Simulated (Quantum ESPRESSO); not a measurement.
**GaP (F-43m): zone-centre phonons**

Which modes does GaP (F-43m) have at the zone centre?

Main program and level: Quantum ESPRESSO 7.5; DFT LDA, scalar-relativistic, plane waves, PseudoDojo norm-conserving pseudopotentials.

**Measured values to reproduce.**

“Temperature dependence of the optical phonon reflection band in GaP” (2021, arxiv:2105.06662) quotes from earlier work for GaP, zinc blende (literature value (Ref. 21), 300 K): Raman mode (TO at Gamma) 367.3 cm⁻¹; infrared mode (TO at Gamma) 366.3 ± 0.3 cm⁻¹.

This is a report of a sequence of runs, with most program output left out.

**1. Starting point**

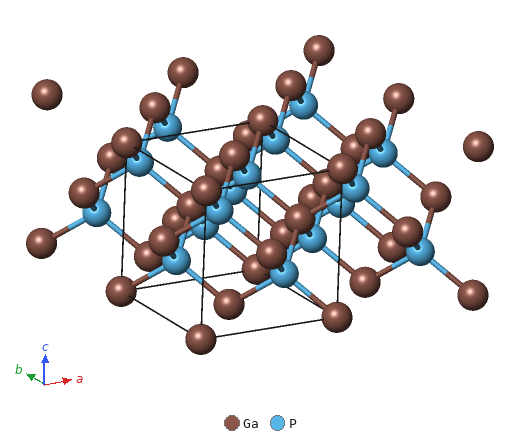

The starting structure, seen slightly off an axis (gallium brown, phosphorus blue). 2×2×1 cells are drawn. This picture shows the conventional cell, with its axes. Bonds to atoms that aren't drawn are left out. Some periodic images of atoms are drawn too.

**2. A first look**

A cheap run with smearing and empty bands tells whether the crystal has a gap, which decides between fixed occupations and smearing later on.

Contents of probe.in:

```
&CONTROL
  calculation = 'scf'
  prefix      = 'x'
  outdir      = './tmp'
  pseudo_dir  = './pseudo'
  tprnfor     = .true.
  tstress     = .true.
  verbosity   = 'high'
/
&SYSTEM
  ibrav       = 0
  nat         = 2
  ntyp        = 2
  ecutwfc     = 80.0
  occupations = 'smearing'
  smearing    = 'gaussian'
  degauss     = 0.01
/
&ELECTRONS
  conv_thr         = 1.0d-07
  mixing_beta      = 0.7
  electron_maxstep = 100
/
ATOMIC_SPECIES
 Ga     69.7230  Ga.upf
 P      30.9738  P.upf
CELL_PARAMETERS angstrom
     0.000000000    2.725250000    2.725250000
     2.725250000    0.000000000    2.725250000
     2.725250000    2.725250000    0.000000000
ATOMIC_POSITIONS crystal
 Ga     0.000000000   0.000000000   0.000000000
 P      0.250000000   0.250000000   0.250000000
K_POINTS automatic
 6 6 6 0 0 0
```

Started as:

```console
OMP_NUM_THREADS=1 mpirun -n 4 pw.x -nk 4 -in probe.in > probe.out
```

Elapsed: 6.5 s, on 4 MPI ranks of AMD EPYC (Zen 3), shared host.

This step gave:

| Property | Result |
| --- | --- |
| volume per atom | 20.24 Å³ |
| pressure | -2.911 GPa |
| gap on the k-mesh | 1.498 eV |

A gap of 1.5 eV opens on this mesh, so the crystal is taken as an insulator; the start stands at -2.9 GPa.

**3. Relaxing the cell and atoms**

The relaxation runs at a cutoff a fifth above that of the response, since stress converges more slowly with the basis than frequencies do. Forces and stress are brought to rest with tight thresholds.

Contents of relax.in:

```
&CONTROL
  calculation   = 'vc-relax'
  prefix        = 'x'
  outdir        = './tmp'
  pseudo_dir    = './pseudo'
  tprnfor       = .true.
  tstress       = .true.
  forc_conv_thr = 2.0d-05
  etot_conv_thr = 1.0d-07
  nstep         = 40
/
&SYSTEM
  ibrav       = 0
  nat         = 2
  ntyp        = 2
  ecutwfc     = 96
  occupations = 'fixed'
  nbnd        = 11
/
&ELECTRONS
  conv_thr         = 1.0d-11
  mixing_beta      = 0.7
  electron_maxstep = 100
/
&IONS
/
&CELL
  press_conv_thr = 0.2
/
ATOMIC_SPECIES
 Ga     69.7230  Ga.upf
 P      30.9738  P.upf
CELL_PARAMETERS angstrom
     0.000000000    2.725250000    2.725250000
     2.725250000    0.000000000    2.725250000
     2.725250000    2.725250000    0.000000000
ATOMIC_POSITIONS crystal
 Ga     0.000000000   0.000000000   0.000000000
 P      0.250000000   0.250000000   0.250000000
K_POINTS automatic
 8 8 8 0 0 0
```

Started as:

```console
OMP_NUM_THREADS=1 mpirun -n 4 pw.x -nk 4 -in relax.in > relax.out
```

Elapsed: 77 s, on 4 MPI ranks.

The steps of the relaxation:

| step | energy less that of the first step (eV) | largest force (eV/Å) | pressure (GPa) | volume (Å³) |
| --- | --- | --- | --- | --- |
| 1 | 0.0000 | 0.0000 | -2.91 | 40.48 |
| 2 | -0.0087 | 0.0000 | -1.73 | 39.88 |
| 3 | -0.0130 | 0.0000 | 0.12 | 39.04 |
| 4 | -0.0130 | 0.0000 | 0.00 | 39.09 |
| 5 | -0.0130 | 0.0000 | 0.00 | 39.09 |
| 6 | -0.0130 | 0.0000 | 0.00 | 39.09 |

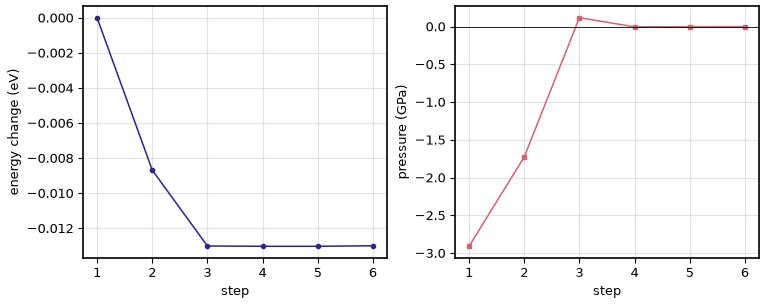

Energy and pressure along the relaxation.

| conventional cell, symmetrised | before | after | change |
| --- | --- | --- | --- |
| a (Å) | 5.451 | 5.387 | -1.2 % |
| b (Å) | 5.451 | 5.387 | -1.2 % |
| c (Å) | 5.451 | 5.387 | -1.2 % |
| volume (Å³/atom) | 20.24 | 19.55 | -3.4 % |

The relaxed structure:

```
Ga P
1.0
     0.00000    2.69373    2.69373
     2.69373    0.00000    2.69373
     2.69373    2.69373    0.00000
Ga P
1 1
Direct
  0.00000 0.00000 0.00000
  0.25000 0.25000 0.25000
```

The last row of the table of steps is pw.x's closing run on a basis chosen anew for the final cell, so its energy can jump.

This step gave:

```yaml
volume_per_atom: 19.55 Å³
pressure: -0.002 GPa
gap_on_the_k_mesh: 1.438 eV
```

The volume changes by -3.4 % from the cell with which this run began.

**4. Self-consistent run for the response**

Perturbation theory inherits every error of the wavefunctions, so the threshold is set near the limit of the arithmetic. With a gap, occupations are fixed, which also allows the response to an electric field.

Contents of scf.in:

```
&CONTROL
  calculation = 'scf'
  prefix      = 'x'
  outdir      = './tmp'
  pseudo_dir  = './pseudo'
  tprnfor     = .true.
  tstress     = .true.
/
&SYSTEM
  ibrav       = 0
  nat         = 2
  ntyp        = 2
  ecutwfc     = 80.0
  occupations = 'fixed'
  nbnd        = 11
/
&ELECTRONS
  conv_thr         = 1.0d-12
  mixing_beta      = 0.7
  electron_maxstep = 100
/
ATOMIC_SPECIES
 Ga     69.7230  Ga.upf
 P      30.9738  P.upf
CELL_PARAMETERS angstrom
     0.000000000    2.693731027    2.693731027
     2.693731027    0.000000000    2.693731027
     2.693731027    2.693731027    0.000000000
ATOMIC_POSITIONS crystal
 Ga     0.000000000   0.000000000   0.000000000
 P      0.250000000   0.250000000   0.250000000
K_POINTS automatic
 8 8 8 0 0 0
```

Started as:

```console
OMP_NUM_THREADS=1 mpirun -n 4 pw.x -nk 4 -in scf.in > scf.out
```

Wall time 17 s (4 MPI ranks); 66 s of CPU time.

Read from the output:

* pressure: -0.02900 GPa

The cell stands at -0.029 GPa, close enough for phonons.

**5. Linear response at Γ**

At q = 0 one unit cell holds all displacements; symmetry groups them into irreducible representations that are solved one by one. The response to a field gives ε∞ and the Born charges, which polar modes need.

Contents of ph.in:

```
phonons
&INPUTPH
  prefix = 'x'
  outdir = './tmp'
  fildyn = 'g.dyn'
  tr2_ph = 1.0d-18
  epsil  = .true.
/
0.000000000000 0.000000000000 0.000000000000
```

Started as:

```console
OMP_NUM_THREADS=1 mpirun -n 4 ph.x -nk 4 -in ph.in > ph.out
```

Run time: 5.8 min. Hardware: 4 MPI ranks.

This step gave:

| Quantity | Value |
| --- | --- |
| miss of the charge sum rule | 0.1196 e |
| largest acoustic frequency at the zone centre before the sum rule | 1.65 cm⁻¹ |
| highest optical zone-centre mode (no LO-TO term) | 365.2 cm⁻¹ |
| lowest optical zone-centre mode | 365.2 cm⁻¹ |
| mean high-frequency dielectric constant | 11.59 |
| largest Born charge in size (third of the trace) | 2.161 e |

Born charge (rows field, columns displacement), before the sum rule (e), principal values of the symmetric part by kind of site:

| atom | atoms with these values | low | middle | high | mean |
| --- | --- | --- | --- | --- | --- |
| Ga1 | 1 | 2.04 | 2.04 | 2.04 | 2.04 |
| P2 | 1 | -2.16 | -2.16 | -2.16 | -2.16 |

In full for Ga1:

```
2.04 0.00 0.00
0.00 2.04 0.00
0.00 0.00 2.04
```

High-frequency dielectric tensor:

```
11.59  0.00  0.00
 0.00 11.59  0.00
 0.00  0.00 11.59
```

The acoustic modes at Γ come out as far as 1.6 cm⁻¹ from zero, where they should vanish, a small numerical error; the Born charges miss their sum rule by 0.12 e, too much: mesh or cutoff is short for the field response.

**6. Modes with the sum rule**

A rigid shift of the crystal must cost nothing, but grids and finite bases break this; the acoustic sum rule is imposed before the matrix is diagonalised again. With Born charges the intensities follow, and the static dielectric tensor.

Contents of dynmat.in:

```
&INPUT
  fildyn = 'g.dyn'
  asr    = 'simple'
  fileig = 'dynmat.eig'
  lperm  = .true.
/
```

Started as:

```console
dynmat.x -in dynmat.in > dynmat.out
```

Run time: 0.88 s. Hardware: 1 thread.

This step gave:

- mean static dielectric constant: 13.53

Unit eigenvectors of the mass-weighted matrix after the sum rule; no LO-TO term. The modes at Γ (shares of kinetic energy by element, %):

| mode | frequency (cm⁻¹) | symmetry | Ga % | P % |
| --- | --- | --- | --- | --- |
| 1 | 0.0 | acoustic | 69 | 31 |
| 2 | 0.0 | acoustic | 69 | 31 |
| 3 | 0.0 | acoustic | 69 | 31 |
| 4 | 365.2 | T2 | 31 | 69 |
| 5 | 365.2 | T2 | 31 | 69 |
| 6 | 365.2 | T2 | 31 | 69 |

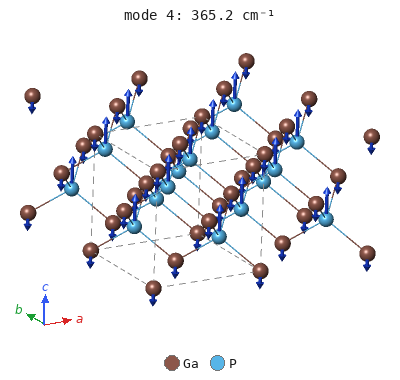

Displacement patterns of mode 4 at Γ; arrows are exaggerated. Bonds to atoms that aren't drawn are left out. 2×2×1 conventional cells are drawn. Some periodic images of atoms are drawn too.

Degenerate modes summed, no LO-TO term. Lines of the infrared spectrum (strongest = 100):

| position (cm⁻¹) | lines merged | label | IR intensity, relative |
| --- | --- | --- | --- |
| 365 | 3 | T2 | 100 |

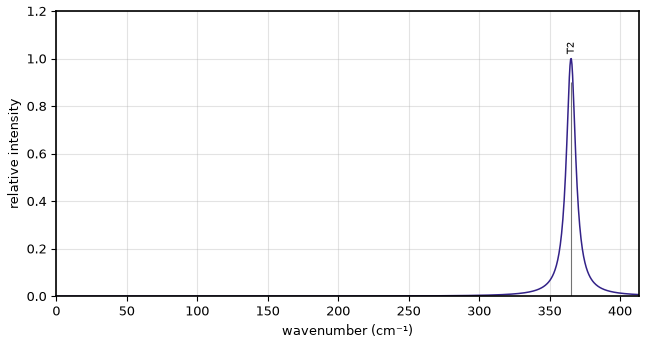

The infrared spectrum, broadened with Lorentzians of width 8 cm⁻¹; bars mark the lines.

Static dielectric tensor (ions relaxed, fixed cell):

```
13.53  0.00  0.00
 0.00 13.53  0.00
 0.00  0.00 13.53
```

The rule moves no optical mode by more than 0.1 cm⁻¹.

**7. Modes along a direction of q (1 0 0)**

A longitudinal polar mode sets up a macroscopic field that stiffens it; the term hangs on the direction from which q goes to zero.

Contents of dynmat.in:

```
&INPUT
  fildyn = 'g.dyn'
  asr    = 'simple'
  fileig = 'dynmat.eig'
  q(1)   = 1.0
  q(2)   = 0.0
  q(3)   = 0.0
/
```

Started as:

```console
dynmat.x -in dynmat.in > dynmat.out
```

Run time: 1 s. Hardware: 1 thread.

Numbers from this step:

- highest mode moved by the LO-TO term: 394.7 cm⁻¹

Zone-centre frequencies as printed; negative means imaginary. Modes:

| mode | frequency (cm⁻¹) |
| --- | --- |
| 1 | 0 |
| 2 | 0 |
| 3 | 0 |
| 4 | 365.2 |
| 5 | 365.2 |
| 6 | 394.7 |

The field moves one mode, from 365 to 395 cm⁻¹; the others stay.

**8. What came out**

- space group after relaxation: F-43m
- volume per atom: 19.5 Å³
- gap on the k-mesh: 1.44 eV
- highest optical zone-centre mode (no LO-TO term): 365.2 cm⁻¹
- highest mode moved by the LO-TO term (probably not converged in the k mesh): 394.7 cm⁻¹
- mean high-frequency dielectric constant (probably not converged in the k mesh): 11.6
- largest Born charge in size (third of the trace) (probably not converged in the k mesh): 2.16 e
- mean static dielectric constant (probably not converged in the k mesh): 13.5
- imaginary optical modes at the zone centre (no q mesh in this session): none

At the LDA level the optical modes of GaP (F-43m) at the zone centre (no LO-TO term) lie at 365 cm⁻¹. Along the directions run, the highest mode that the macroscopic field moves lies at 395 cm⁻¹. Lattice motion raises the mean dielectric constant from 11.59 to 13.53. The Born charges miss their sum rule by 0.12 e, a sign that the k mesh or the cutoff is short for the field response. ε∞, the Born charges and what follows from them are probably not converged in the k mesh. The Lyddane-Sachs-Teller relation holds: (ωLO/ωTO)² is 1.17 and ε₀/ε∞ is 1.17. Left out of this account: PBE with PseudoDojo NC, since it is gradient-corrected and no frozen-mode check or second program bears its response out; PBEsol with PseudoDojo NC, since it is gradient-corrected and no frozen-mode check or second program bears its response out. What is said of the levels holds for those shown. These are harmonic frequencies at zero temperature: anharmonic shifts and linewidths and thermal expansion are left out.

Calculation against experiment:

| quantity | measured | LDA PseudoDojo norm-conserving, Quantum ESPRESSO |
| --- | --- | --- |
| Raman mode, TO at Gamma (cm⁻¹) | 367.3 | 365 (-0.6 %) |
| infrared mode, TO at Gamma (cm⁻¹) | 366.3 | 365 (-0.3 %) |

Measured values from arxiv:2105.06662 (2021).

How well it matches: The Raman mode is off by -0.6 %: good agreement. The infrared mode is off by -0.3 %: good agreement. The grades are ours: good and fair within 3 and 7 % for the Raman mode and 3 and 7 % for the infrared mode. Zero-point motion and thermal expansion (measured at up to 300 K) are not in the computed Raman mode and infrared mode. Limits of convergence are named above.

[Host names and launcher messages were left out of these logs when they were recorded.]

[Logs are printed without paths, hosts, clocks, repeated set-up lines and the standing remarks that a program may print on its own settings, such as how far it seeks lower states.]

[Hosts, paths, dates, database ids (printed as entryN), source tags and the programs' standing remarks are cut or masked in the printed files.]
